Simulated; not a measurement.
# Band structure of RbNO₃

RbNO₃ in the trigonal space group R3m, with a = 5.639 Å and c = 10.381 Å. The plot shows bands calculated with the LDA functional (a plane-wave cutoff of 420 eV and 6 × 6 × 6 k-points). Dots are the computed points. Zero is the top of the valence band.

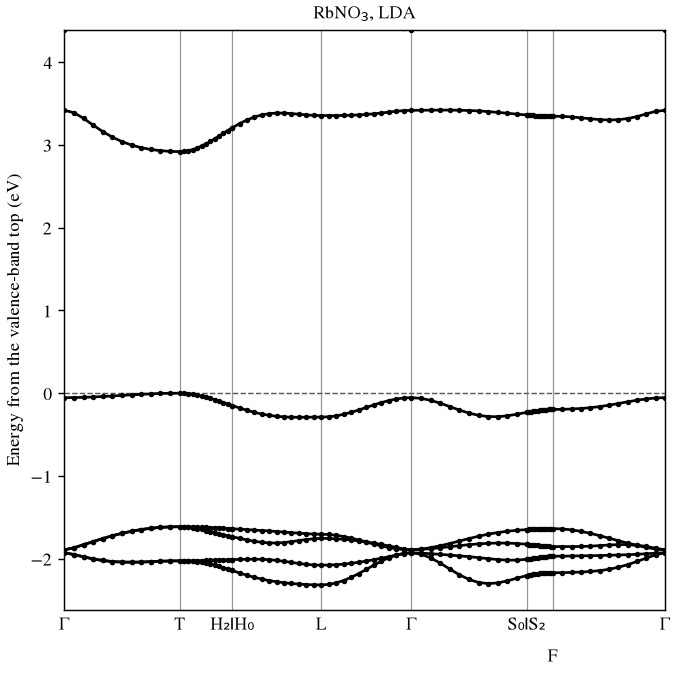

**Where on the path is the highest filled state?** At T.

**Where is the bottom of the conduction band?** At T.

**Is the gap on this path direct, and how large is it?** Direct, 2.92 eV.

LDA as a rule gives too small a gap, so the measured one is probably larger. The run says nothing on whether this crystal structure is the stable one.

Run time: 28 s on 2 threads of Arm Neoverse V1, shared host (SCF, bands and DOS, LDA, RbNO3, 5 atoms, k-mesh 6×6×6, cutoff 420 eV, dense mesh 10×10×10).
